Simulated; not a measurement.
# Mode Grüneisen parameters of ZnCu

ZnCu in the cubic space group Pm3̄m, a = 2.908 Å. Phonons computed with PBEsol by linear response on a 4 × 4 × 4 mesh of wavevectors (a plane-wave cutoff of 420 eV and 16 × 16 × 16 k-points).

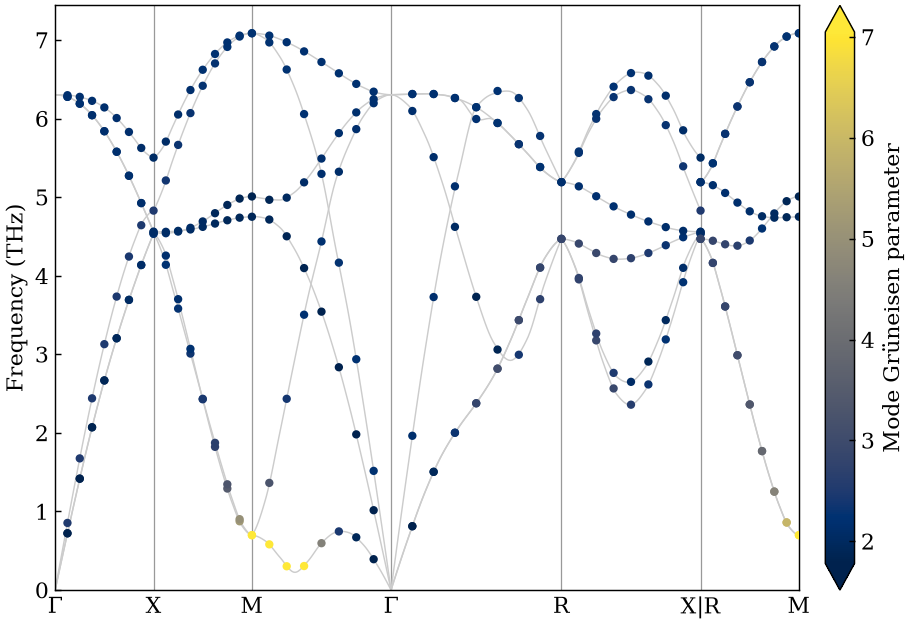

The Grüneisen parameter of a mode, −d ln ω / d ln V, tells how its frequency responds to a change of volume; here it comes from phonons at 98.5 and 101.5 % of the volume. Apart from Γ itself it runs on this path from 1.73 (between Γ and M, about 12 % of the way from Γ, 1.02 THz) to 27.07 (between M and Γ, about 25 % of the way from M, 0.30 THz). All the modes shown soften when the crystal expands.

The run (DFPT phonons, PBEsol, ZnCu, 2 atoms, k-mesh 16×16×16, cutoff 420 eV, q-mesh 4×4×4) took 14 min on 4 threads of Arm Neoverse N1, shared host.
